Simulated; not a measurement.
# Run report: Al4O, geometry relaxation

Al4O (slab, 5 atoms in the cell), computed with DFT PBE, scalar-relativistic, plane waves, PAW, PAW set soft_1, no spin polarisation.

The structure derives from an entry of the Crystallography Open Database. The input holds or restrains some coordinates. Forces given for the steps count only the free coordinates.

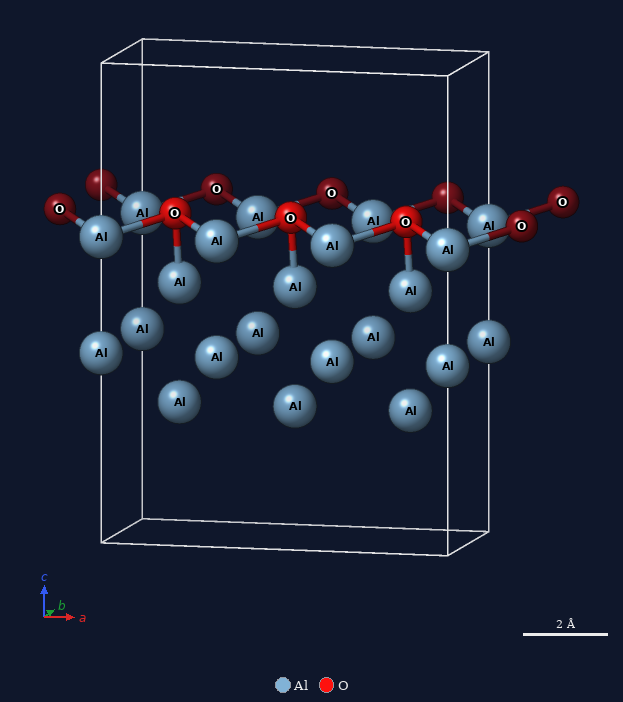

Figure 1. The starting structure (ball-and-stick view of the 3 × 1 repeat of the cell, with the vacuum cut short, seen slightly off an axis; neighbours outside the cell are drawn fainter). An atom can appear more than once, as a periodic image.

**Summary**

- outcome: converged under the restraints of the input
- electrons treated: 18
- free energy: −2716.3264 eV
- work function, top face: 4.37 eV
- work function, bottom face: 4.08 eV
- Fermi energy: −0.290 eV
- gap on the k-point mesh: none (metallic)
- final volume: 227.87 Å³
- work function (upper face): 4.37 eV
- largest force (length of the vector) at the end, held atoms and coordinates included: 2.326 eV/Å
- hardware: 1 thread of Arm Neoverse V2, 24 GiB of memory available, shared host
- wall time: 19 s
- peak memory: 0.38 GiB

**Notes**

The program warns: the exchange-correlation potential is rough where the density is thin.

**Input**
```yaml
crystal:
  lattice:
    - [2.8567582918, 0.0, 0.0]
    - [0.0, 4.0400663207, 0.0]
    - [0.0, 0.0, 19.7432786975]
  atoms:
    - { symbol: Al, position: [0.5, 0.5, 0.2026005944] }
    - { symbol: Al, position: [0.0, 0.0, 0.2749482105] }
    - { symbol: Al, position: [0.5, 0.5, 0.3495466415] }
    - { symbol: Al, position: [0.0, 0.0, 0.417523291] }
    - { symbol: O, position: [0.5, 0.4, 0.437423435] }
basis:
  ecutwfc: 420
kpoints:
  mp_grid: { grid: [9, 7, 1] }
hamiltonian:
  xc: pbe
  pseudopotentials: { kind: paw, paw: { folder: soft_1 } }
scf:
  occupations: { method: gaussian, width: 0.1 }
output:
  forces: true
  eigenvalues: true
  write_density: true
  write_potential: true
  elf: true
  volumetric_format: npy
relax:
  adjacent_minimum: "off"
  f_tol: 0.025
  max_steps: 16
  constraints: [{ sites: [0, 1, 2, 3] }, { sites: [4], fix: xy }]
efield:
  axis: 3
  dipole_correction: true
  ramp_width: 0.04
```

Run as:
```bash
dft run input.yaml --threads 1 --pin off --max-ram 3072MiB --backend cpu --events-out ev --progress --plain --runs-dir out
```

**Log**
```
Engine: dft, aarch64-unknown-linux-gnu
Pseudopotentials: kind: paw
Pseudopotential: Al, paw, valence charge 3, recommended cutoff 420 eV (normal), [file]
Pseudopotential: O, paw, valence charge 6, recommended cutoff 420 eV (normal), [file]
Functional definition: PBE
  parameter kappa = 0.804
  parameter beta = 0.06672455060314922
  exchange = pbe_x(kappa = kappa, mu = beta*pi^2/3)
  correlation = pbe_c(beta = beta)
Crystal: 5 atoms, lattice volume = 227.867 Å³
Basis set: ecut = 420 eV, 4481 PW (Γ), exchange–correlation on 40×60×270 points (8 copies of the dense FFT grid, shifted against one another)
Bands: 14, of which v1, the nominal top of the filled ones, is band 9 counted from 1 (8 counted from 0)
Symmetry: 2 space group operations
Space group: Pm (ITA 6), of the structure as read, at distance tolerance 6.1e-5 Å
k-points: 20 of 63 (time reversal used)
Non-local potential: Al, projectors of the file, l = 0: 2, l = 1: 2, l = 2: 1
Non-local potential: O, projectors of the file, l = 0: 2, l = 1: 2, l = 2: 1
PAW form: soft (Blöchl's): semilocal exchange-correlation on the pseudo side does not see the compensation charge
PAW one-centre angular grid: Al, 110 points (default); XC on 64 Gauss nodes
PAW one-centre angular grid: O, 110 points (default); XC on 64 Gauss nodes
Initial density: superposition of atomic densities (neutral atoms: chi_scale 0, normalization atom)
Initial wavefunctions: pseudopotential atomic-orbital guess
Functional: x = pbe(κ = 0.804, μ = 0.2195149727645171), c = pbe(β = 0.06672455060314922)
SCF iter   1: F=—  HF=-2718.964799 eV  |F-HF|=—  |Δ(HF+E_count)|=         —  Δρ=5.51e-2  dr2=1.32e1  ethr=3.10e-3  p=-0.000 e·Å  D=-6.11e-7 V/Å  ΔV_dip=0.00 eV  dr2_dipole=1.28e0  V_vac-E_F(+/−)=6.51/6.51 eV  ⟨swp⟩=9.1  Hψ=2258  notcnv=0
efield: sawtooth ramp at fractional position 0.8000 (placed from the atoms, in the widest stretch of the axis that holds none; the zero of the levels goes with the place), width 0.0400; the density the first Hamiltonian is built on has a dipole p = -0.000 e·Å; the dipole correction subtracts the counter field D = -6.11e-7 V/Å, which shifts the + side's vacuum level by +0.00 eV against the − side's; the planar-averaged density in the ramp window peaks in size at 4.2e-7 e/Å³
preconditioner: auto → LDOS  [metal: Δε(μ)=0.049 eV  Ē_g=7.691 eV  σ=0.100 eV  W_gap=0.27  n_scr=20 (ndim 8)  ℏωp=9.8 eV  f_vac=0.533  D(μ)=1.99/eV (n_scr^D=6)  β→1.0]
SCF iter   2: F=—  HF=-2716.709223 eV  |F-HF|=—  |Δ(HF+E_count)|=    2.26e0  Δρ=3.41e-2  dr2=2.49e0  ethr=3.10e-3  p=0.005 e·Å  D=4.30e-3 V/Å  ΔV_dip=-0.08 eV  dr2_dipole=1.56e-1  V_vac-E_F(+/−)=4.02/4.10 eV  ⟨swp⟩=4.1  Hψ=962  notcnv=0  defer=13
SCF iter   3: F=—  HF=-2716.346773 eV  |F-HF|=—  |Δ(HF+E_count)|=   3.62e-1  Δρ=5.92e-3  dr2=1.25e-1  ethr=3.10e-3  p=-0.016 e·Å  D=-1.25e-2 V/Å  ΔV_dip=0.25 eV  dr2_dipole=3.58e-3  V_vac-E_F(+/−)=4.69/4.44 eV  ⟨swp⟩=2.4  Hψ=719  notcnv=0  defer=12
SCF iter   4: F=—  HF=-2716.326221 eV  |F-HF|=—  |Δ(HF+E_count)|=   2.06e-2  Δρ=1.25e-3  dr2=7.72e-3  ethr=6.93e-4  p=-0.020 e·Å  D=-1.55e-2 V/Å  ΔV_dip=0.31 eV  dr2_dipole=8.77e-4  V_vac-E_F(+/−)=4.45/4.14 eV  ⟨swp⟩=2.2  Hψ=531  notcnv=0  defer=12
SCF iter   5: F=—  HF=-2716.325992 eV  |F-HF|=—  |Δ(HF+E_count)|=   2.29e-4  Δρ=3.03e-4  dr2=6.07e-4  ethr=4.29e-5  p=-0.019 e·Å  D=-1.52e-2 V/Å  ΔV_dip=0.30 eV  dr2_dipole=8.94e-5  V_vac-E_F(+/−)=4.39/4.09 eV  ⟨swp⟩=2.6  Hψ=476  notcnv=0  defer=12
SCF iter   6: F=—  HF=-2716.326047 eV  |F-HF|=—  |Δ(HF+E_count)|=   5.54e-5  Δρ=7.10e-5  dr2=2.64e-5  ethr=3.37e-6  p=-0.019 e·Å  D=-1.52e-2 V/Å  ΔV_dip=0.30 eV  dr2_dipole=2.81e-6  V_vac-E_F(+/−)=4.39/4.09 eV  ⟨swp⟩=2.5  Hψ=428  notcnv=0  defer=12
SCF iter   7: F=-2716.326054 eV  HF=-2716.326054 eV  |F-HF|=1.79e-7  |Δ(HF+E_count)|=   6.77e-6  Δρ=2.43e-5  dr2=2.52e-6  ethr=8.68e-8  p=-0.019 e·Å  D=-1.53e-2 V/Å  ΔV_dip=0.30 eV  dr2_dipole=3.74e-8  V_vac-E_F(+/−)=4.38/4.08 eV  ⟨swp⟩=20.6  Hψ=3257  notcnv=0
SCF 1 converged in 7 iterations: F = -2716.326054 eV  dr2 = 2.52e-6
  greatest PAW one-centre occupation: 0.876 electrons in one spin orbital (limit 2), on the O atom at site 4 (counted from 0), in its partial waves of l = 0
relax step   1: F+E_penalty+E_count = -2716.32605401 eV  Δ(F+E_penalty+E_count) = +0.000e0 eV  max|allowed force component| = 1.160e-1 eV/Å  Δτ_max = 0.0000 Å  (7 SCF iters, dr2 threshold 1.56e-5 eV, accepted)
Initial density: handed on by an earlier stage of this run
Initial wavefunctions: those handed on with the density
iter 1 solved again at ethr=2.76e-7 eV; its pass at ethr=3.10e-3 eV (dr2=4.96e-5 eV) is discarded
SCF iter   1: F=—  HF=-2716.326429 eV  |F-HF|=—  |Δ(HF+E_count)|=         —  Δρ=1.45e-4  dr2=4.92e-5  ethr=2.76e-7  p=-0.019 e·Å  D=-1.53e-2 V/Å  ΔV_dip=0.30 eV  dr2_dipole=1.63e-6  V_vac-E_F(+/−)=4.38/4.08 eV  ⟨swp⟩=2.6  Hψ=1175  notcnv=0
efield: sawtooth ramp at fractional position 0.8000 (handed on by an earlier solve), width 0.0400; the density the first Hamiltonian is built on has a dipole p = -0.019 e·Å; the dipole correction subtracts the counter field D = -1.53e-2 V/Å, which shifts the + side's vacuum level by +0.30 eV against the − side's; the planar-averaged density in the ramp window peaks in size at 7.0e-7 e/Å³
preconditioner: auto → LDOS  [metal: Δε(μ)=0.096 eV  Ē_g=6.615 eV  σ=0.100 eV  W_gap=0.42  n_scr=20 (ndim 8)  ℏωp=9.8 eV  f_vac=0.558  D(μ)=1.85/eV (n_scr^D=6)  β→1.0]
SCF iter   2: F=—  HF=-2716.326293 eV  |F-HF|=—  |Δ(HF+E_count)|=   1.37e-4  Δρ=8.80e-5  dr2=1.96e-5  ethr=2.73e-7  p=-0.019 e·Å  D=-1.48e-2 V/Å  ΔV_dip=0.29 eV  dr2_dipole=5.45e-7  V_vac-E_F(+/−)=4.37/4.08 eV  ⟨swp⟩=2.0  Hψ=447  notcnv=0
SCF iter   3: F=-2716.326289 eV  HF=-2716.326289 eV  |F-HF|=4.98e-9  |Δ(HF+E_count)|=   3.93e-6  Δρ=9.18e-6  dr2=3.76e-7  ethr=4.67e-9  p=-0.019 e·Å  D=-1.50e-2 V/Å  ΔV_dip=0.30 eV  dr2_dipole=2.50e-8  V_vac-E_F(+/−)=4.37/4.08 eV  ⟨swp⟩=13.2  Hψ=2681  notcnv=0
SCF 2 converged in 3 iterations: F = -2716.326289 eV  dr2 = 3.76e-7
relax step   2: F+E_penalty+E_count = -2716.32628862 eV  Δ(F+E_penalty+E_count) = -2.346e-4 eV  max|allowed force component| = 7.414e-2 eV/Å  Δτ_max = 0.0025 Å  (3 SCF iters, dr2 threshold 8.41e-7 eV, accepted)
SCF iter   1: F=—  HF=-2716.326604 eV  |F-HF|=—  |Δ(HF+E_count)|=         —  Δρ=2.46e-4  dr2=1.37e-4  ethr=8.51e-6  p=-0.019 e·Å  D=-1.50e-2 V/Å  ΔV_dip=0.30 eV  dr2_dipole=2.88e-6  V_vac-E_F(+/−)=4.38/4.08 eV  ⟨swp⟩=2.4  Hψ=748  notcnv=0
efield: sawtooth ramp at fractional position 0.8000 (handed on by an earlier solve), width 0.0400; the density the first Hamiltonian is built on has a dipole p = -0.019 e·Å; the dipole correction subtracts the counter field D = -1.50e-2 V/Å, which shifts the + side's vacuum level by +0.30 eV against the − side's; the planar-averaged density in the ramp window peaks in size at 7.1e-7 e/Å³
preconditioner: auto → LDOS  [metal: Δε(μ)=0.094 eV  Ē_g=6.619 eV  σ=0.100 eV  W_gap=0.41  n_scr=20 (ndim 8)  ℏωp=9.8 eV  f_vac=0.558  D(μ)=1.87/eV (n_scr^D=6)  β→1.0]
SCF iter   2: F=—  HF=-2716.326576 eV  |F-HF|=—  |Δ(HF+E_count)|=   2.78e-5  Δρ=1.44e-4  dr2=6.13e-5  ethr=7.60e-7  p=-0.018 e·Å  D=-1.42e-2 V/Å  ΔV_dip=0.28 eV  dr2_dipole=1.45e-6  V_vac-E_F(+/−)=4.36/4.08 eV  ⟨swp⟩=2.0  Hψ=618  notcnv=0
SCF iter   3: F=—  HF=-2716.326447 eV  |F-HF|=—  |Δ(HF+E_count)|=   1.28e-4  Δρ=1.46e-5  dr2=1.04e-6  ethr=3.40e-7  p=-0.018 e·Å  D=-1.45e-2 V/Å  ΔV_dip=0.29 eV  dr2_dipole=1.22e-7  V_vac-E_F(+/−)=4.36/4.08 eV  ⟨swp⟩=2.3  Hψ=437  notcnv=0
SCF iter   4: F=-2716.326448 eV  HF=-2716.326448 eV  |F-HF|=1.43e-8  |Δ(HF+E_count)|=   2.10e-7  Δρ=3.68e-6  dr2=7.04e-8  ethr=5.56e-10  p=-0.018 e·Å  D=-1.45e-2 V/Å  ΔV_dip=0.29 eV  dr2_dipole=9.40e-9  V_vac-E_F(+/−)=4.36/4.08 eV  ⟨swp⟩=14.8  Hψ=2592  notcnv=0
SCF 3 converged in 4 iterations: F = -2716.326448 eV  dr2 = 7.04e-8
relax step   3: F+E_penalty+E_count = -2716.32644771 eV  Δ(F+E_penalty+E_count) = -1.591e-4 eV  max|allowed force component| = 1.126e-3 eV/Å  Δτ_max = 0.0044 Å  (4 SCF iters, accepted)
```

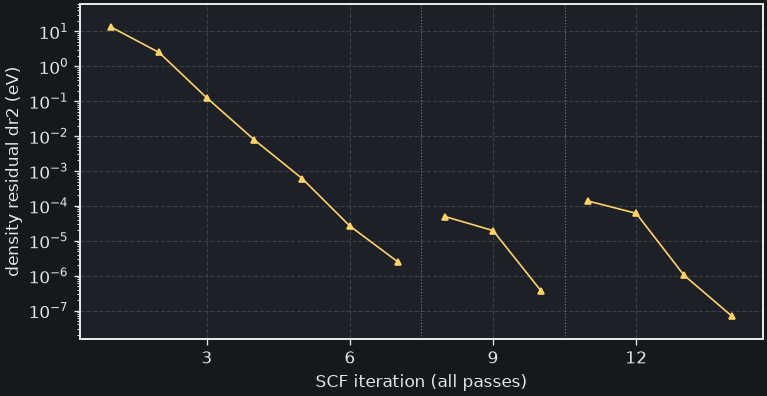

Figure 2. Convergence of the self-consistent field: density residual dr2 against the SCF iteration. The dotted lines part the SCF passes of the relaxation: geometry steps, rejected trials and re-solves on a re-selected basis. The passes take 7, 3 and 4 iterations.

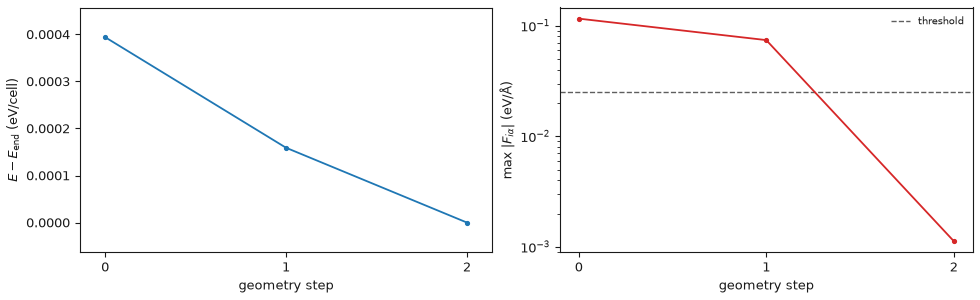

Figure 3. Progress of the restrained relaxation, step by step (the first geometry is step 0 here and step 1 in the log). Over 2 geometry steps the energy falls by 0.4 meV per cell of the calculation. Largest force component: 0.12 eV/Å at the start, 0.0011 eV/Å at the end. O5 moves most: 0.007 Å. Al stays in place. The cell stays as it was. Among the contacts that change: Al3–O5 1.781 → 1.775 Å. (Atoms are counted from 1 in the order of the input.)

```
WARN: The output density's exchange-correlation potential varies sharply where the density is thin. Do not read a vacuum level from v_tot or v_xc, or from such a field of the output density. On a cell that repeats whose density bears no net charge and no dipole along the vacuum's axis use v_es (v_loc + v_h of the components); under efield.dipole_correction with no amplitude use v_es + v_field, which holds any external_charges[].barrier, or the levels of the report's work_function block, which leave it out; under a non-zero efield.amplitude the vacuum is tilted and has no level; on a cell that repeats and bears such a dipole with no correction it is tilted too, and efield.dipole_correction with no amplitude gives each side of its ramp a level where efield: is served; in a cell that repeats whose density bears a net charge (total_charge, or a fill off its count) it is curved and has none; of a slab under crystal.periodic whose density bears no net charge use v_es, which has a level on each side, short of where the two are joined; of another it falls or rises all the way out and has none; of a slab beside external_charges read slab_vacuum_level instead, which it has where they leave it neutral. The grid or the basis barely resolves most such structure, and the values can differ between equally converged runs; as a rule a tighter scf.convergence.dr2_threshold does not remove it. Where the density itself ripples (under the LDA too) a higher basis.ecutwfc lessens it. The files hold the spikes' plane waves up to the density's cutoff. Files: v_tot_of_output_density and the like, and their columns of v_z.tsv (output.write_potential); v_xc_of_output_density and the like, and their columns of v_comp_z.tsv (output.write_potential_components). Measured: with its Gaussian average of σ = 0.25 Å subtracted twice, the exchange-correlation potential is over 0.1 eV at 1 of the grid points where the equally averaged density (valence and model cores) is under 1e-3 e/Å³, and 0.115 eV at the most among them, at an averaged density of 5.0e-8 e/Å³. The input density's (outcome.potential() and, of a run that writes arrays, v_tot and v_xc) is over 0.1 eV, so measured, at 129 points of its own thin density, 0.183 eV at the most. See output.write_potential in the manual, Limitations
SCF converged after 4 iterations
Free energy (F): -2716.326448 eV
Harris-Foulkes:  -2716.326448 eV  (|F-HF|=1.43e-8)
Internal energy: -2716.317111 eV  (E = F + TS)
E sigma→0 (E₀):  -2716.321779 eV
Entropy (-TS):   -0.009337 eV (-1.867 meV/atom)
Fermi energy:    -0.290404 eV
Dipole field:    D = -0.014617 V/Å  (p = -0.018406 e·Å, saw-weighted, corrected)
Work function:   Φ+ = 4.3650 eV   Φ− = 4.0764 eV
Levels:          The Fermi level and band energies are counted from a zero that moves with the ramp; work functions are not
--- Per-component energies (eV) ---
  E_band       = -110.859684
  E_kinetic    = 253.920408
  E_local      = -4390.948277  (includes V_loc(G=0)·N_el)
  E_nonlocal   = 91.812160
  E_hartree    = 2097.227252
  E_xc         = -219.586775
  E_vxc        = -204.277666  (∫ρ·V_xc dr)
  E_paw        = -2039.187815  (= ΣΔE_a)
  E_vpaw       = -55.990202  (= ΣTr[D̂ρ^β])
  E_aug_tail   = 0.000733  (compensation charges beyond the density's cutoff)
  E_efield     = 0.000135  (sawtooth field / dipole correction)
  E_vefield    = 0.172294  (∫n·V_field dr)
  E_ewald      = 1490.445068
  E_smearing   = -0.009337  (= −TS)
  E_closure    = -0.000000  (closes the sum)
  Σ components = -2716.326448   (vs F -2716.326448, Δ=0.00e0)
--- Forces (eV/Å), atoms counted from 1 ---
  atom   1  Al     0.00000000     0.04159461     0.12770750
  atom   2  Al     0.00000000     0.10416200     0.06854271
  atom   3  Al     0.00000000     0.38732156    -0.78032680
  atom   4  Al     0.00000000     1.79316537     0.58308046
  atom   5  O      0.00000000    -2.32623469     0.00112594
  max |Σ_I F_I| component: 1.30e-4 eV/Å
--- Band table (eV; the first three rows and the last of 20) ---
  k-point 0: bands = ["-19.5309", "-10.2224", "-7.4810", "-5.7865", "-4.8774", "-3.8939", "-3.0922", "-1.7646", "-0.8475", "-0.4184", "1.2557", "2.3322", "2.9206", "3.5914"]
  k-point 1: bands = ["-19.5138", "-10.0647", "-7.4790", "-6.3065", "-4.6897", "-3.5381", "-3.0849", "-3.0626", "-0.8495", "0.1598", "1.4642", "2.4316", "3.4605", "3.9897"]
  k-point 2: bands = ["-19.4747", "-9.6185", "-7.7340", "-6.5614", "-5.2983", "-4.2265", "-3.0683", "-2.4886", "-1.4638", "0.1060", "1.9351", "3.0695", "4.0962", "4.4870"]
  k-point 19: bands = ["-18.9215", "-6.6682", "-6.2436", "-5.2145", "-4.5057", "-3.6717", "-3.1817", "-2.2003", "-1.5186", "-0.6537", "0.0679", "1.0285", "1.5510", "3.0247"]
--- Relaxed structure (3 steps of the walk, 3 accepted, 0 SCFs on fresh bases) ---
  F+E_penalty+E_count = -2716.32644771 eV   max|allowed force component| = 1.126e-3 eV/Å
  atoms:
    - { symbol: Al, position: [0.5, 0.5, 0.2026005944] }
    - { symbol: Al, position: [0.0, 0.0, 0.2749482105] }
    - { symbol: Al, position: [0.5, 0.5, 0.3495466415] }
    - { symbol: Al, position: [0.0, 0.0, 0.4175232910000001] }
    - { symbol: O, position: [0.5, 0.4, 0.43707732694760437] }
```

**Trajectory as extended XYZ (Å, eV, eV/Å), 3 frames, from step=1 to step=3**
```
5
Lattice="2.8568 0.0000 0.0000 0.0000 4.0401 0.0000 0.0000 0.0000 19.7433" Properties=species:S:1:pos:R:3:forces:R:3 step=1 energy=-2716.32605
Al    1.4284    2.0200    4.0000    0.0000   0.0421   0.1280
Al    0.0000    0.0000    5.4284    0.0000   0.1073   0.0691
Al    1.4284    2.0200    6.9012    0.0000   0.3616  -0.6783
Al    0.0000    0.0000    8.2433    0.0000   1.8008   0.5971
O     1.4284    1.6160    8.6362    0.0000  -2.3117  -0.1160
5
Lattice="2.8568 0.0000 0.0000 0.0000 4.0401 0.0000 0.0000 0.0000 19.7433" Properties=species:S:1:pos:R:3:forces:R:3 step=2 energy=-2716.32629
Al    1.4284    2.0200    4.0000    0.0000   0.0420   0.1276
Al    0.0000    0.0000    5.4284    0.0000   0.1060   0.0692
Al    1.4284    2.0200    6.9012    0.0000   0.3710  -0.7146
Al    0.0000    0.0000    8.2433    0.0000   1.7978   0.5918
O     1.4284    1.6160    8.6337    0.0000  -2.3167  -0.0741
5
Lattice="2.8568 0.0000 0.0000 0.0000 4.0401 0.0000 0.0000 0.0000 19.7433" Properties=species:S:1:pos:R:3:forces:R:3 step=3 energy=-2716.32645
Al    1.4284    2.0200    4.0000    0.0000   0.0416   0.1277
Al    0.0000    0.0000    5.4284    0.0000   0.1042   0.0685
Al    1.4284    2.0200    6.9012    0.0000   0.3873  -0.7803
Al    0.0000    0.0000    8.2433    0.0000   1.7932   0.5831
O     1.4284    1.6160    8.6293    0.0000  -2.3262   0.0011
```

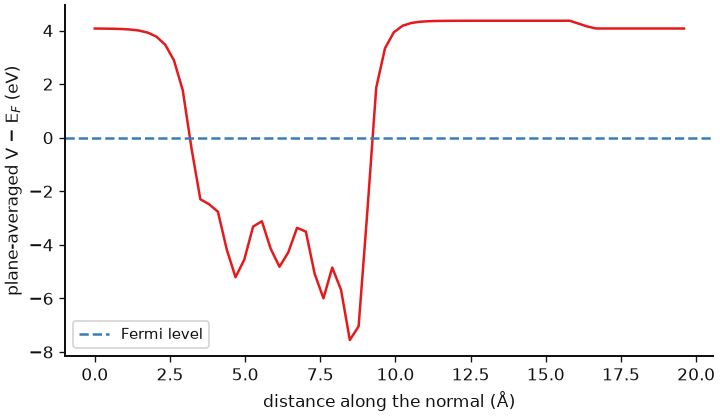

Figure 4. Plane average of the electrostatic potential energy of an electron across the cell, from the Fermi level. The vacuum level lies 4.37 eV above the Fermi level on the upper side and 4.08 eV on the lower.

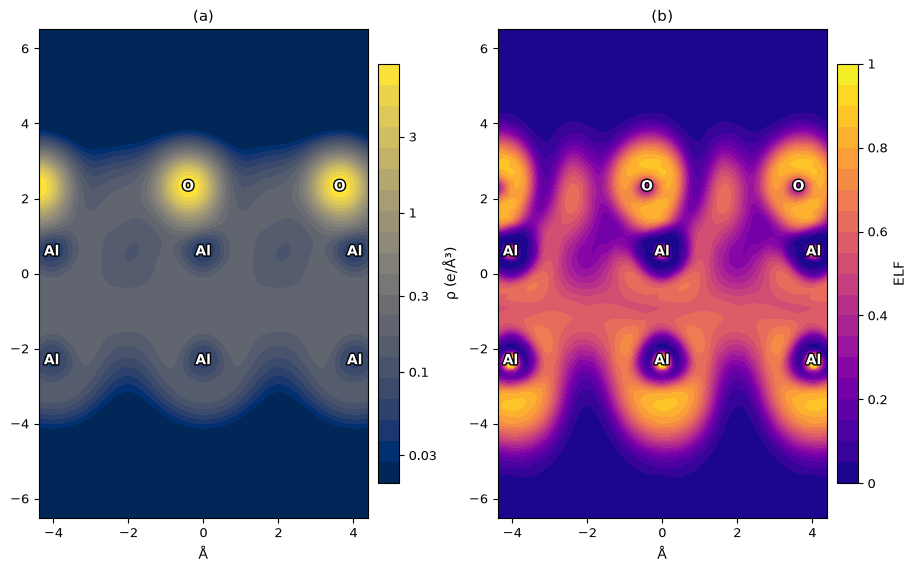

Figure 5. (a) valence electron density; (b) ELF on the (100) plane of the calculation cell, a cut from vacuum to vacuum. Atoms in the plane: Al and O. Al–O (1.77 Å): ρ at the midpoint is about 0.77 e/Å³; the ELF is about 0.80 at the midpoint. The density dies away to nearly zero in the vacuum. In a PAW calculation such maps are meaningful between the atoms, not at the nuclei.
